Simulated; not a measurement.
CeSiI

The calculation's input:

```
crystal:
  lattice:
    - [4.1976715464, 0.0, 0.0]
    - [-2.0988357732, 3.635290196, 0.0]
    - [0.0, 0.0, 12.16839672]
  atoms:
    - { symbol: Ce, position: [0.0, 0.0, 0.164756], spin: 1.0 }
    - { symbol: Ce, position: [0.0, 0.0, 0.835244], spin: 1.0 }
    - { symbol: I, position: [0.6666666667, 0.3333333333, 0.65759702] }
    - { symbol: I, position: [0.3333333333, 0.6666666667, 0.34240298] }
    - { symbol: Si, position: [0.6666666667, 0.3333333333, 0.00508944] }
    - { symbol: Si, position: [0.3333333333, 0.6666666667, 0.99491056] }
hamiltonian:
  xc: pbe
  pseudopotentials: { kind: paw }
magnetization:
  spin_polarized: true
kpoints:
  mp_grid: { grid: [7, 7, 3] }
scf:
  occupations: { method: fermi_dirac, width: 0.05 }
output:
  forces: true
  stress: true
  eigenvalues: true
  write_density: true
  write_potential: true
  elf: true
  volumetric_format: npy
```

Run with:

```sh
dft run input.yaml --threads 2 --pin off --max-ram 5120MiB --backend cpu --events-out ev --progress --plain --runs-dir out
```

Below, planes, directions and counts refer to the conventional cell (a = 4.20 Å, b = 4.20 Å, c = 12.17 Å, α = 90.00°, β = 90.00°, γ = 120.00°).

Space group P-3m1; a structure from a database of computed crystals, not necessarily the ambient phase; the SCF solution may not be the lowest one; no Hubbard U on the f states and no spin–orbit coupling; spin-polarised.

All numbers below come from Kohn-Sham DFT of a periodic cell, PBE, built-in PAW.

Core electrons are frozen (PAW), and the valence fields are smoothed inside the atomic spheres.

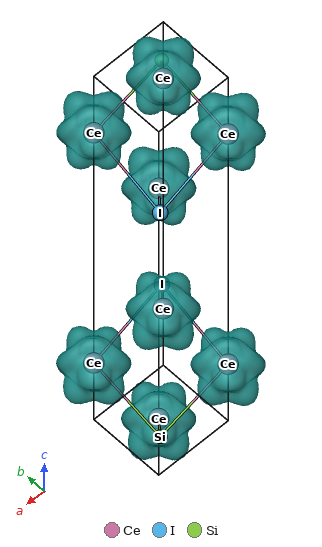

Figure 1. Isosurfaces of the magnetisation density (up minus down) at +0.015 (teal) and −0.015 e/Å³ (pink), seen at an oblique angle. Sticks mark near contacts.

Which atoms carry the moments, and with what signs?

Answer. The spin density sits on Ce: +0.8 μB (×2) in one cell of 6 atoms: parallel moments (a ferromagnetic arrangement) in this solution. The cell of the calculation (6 atoms) carries 1.8 μB of net spin moment. Only one sign reaches the isovalue.

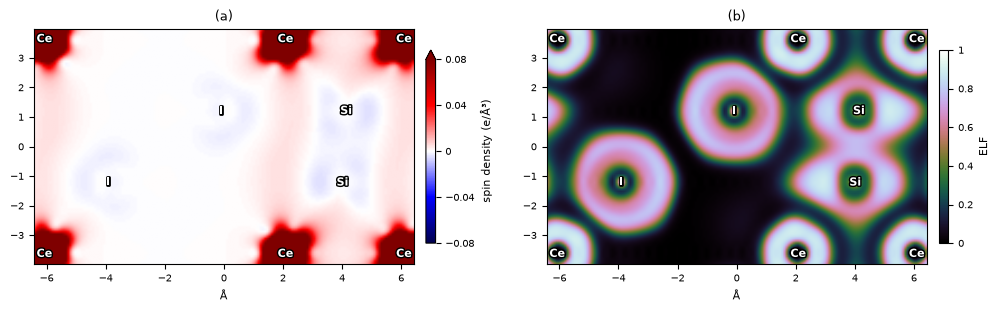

Figure 2. (a) spin density (up minus down); (b) electron localisation function on the (110) plane of the conventional cell.

Interpret the plot.

Answer.
- The section cuts through Ce, I and Si sites.
- Si–Si (2.43 Å): the ELF peaks at about 0.75 between the atoms.
- Ce–Si (3.11 Å): the ELF peaks at about 0.70 in the valence shell of Si, 1.0 Å from its nucleus, and drops to about 0.15 between the two atoms.
- Ce–I (3.25 Å): the ELF peaks at about 0.75 in the valence shell of I, 1.3 Å from its nucleus, and drops to about 0.15 between the two atoms: no localised pair shows between them.
- Ce–Si (3.19 Å): the ELF peaks at about 0.70 in the valence shell of Si, 1.0 Å from its nucleus, and drops to about 0.15 between the two atoms.
- The features right at Ce lie inside the PAW spheres, where the map follows smoothed inner orbitals and isn't to be read closely.

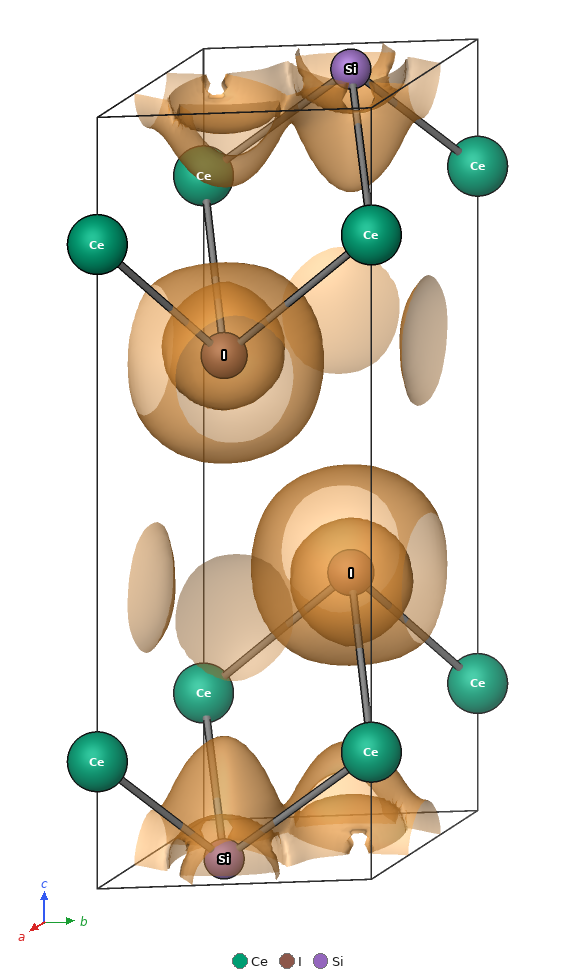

Figure 3. Isosurface of the electron localisation function at 0.65 (orange), seen slightly off an axis. Core shells and regions of very low density are left out. Sticks mark near contacts.

What do the ELF domains correspond to?

Answer. At this value the surface marks out two regions wrapped around I (the valence shell of each) and sheets that run through the cell in two directions, counted in one cell of 6 atoms. Any copies at cell faces, edges or corners count once.

Cost: the PBE single point behind this (6 atoms in its input) took 22 s (wall time) on 2 threads of AMD EPYC 7B13 (Zen 3), with a peak memory of 0.76 GiB. The host was shared with other jobs. The program was a development build.
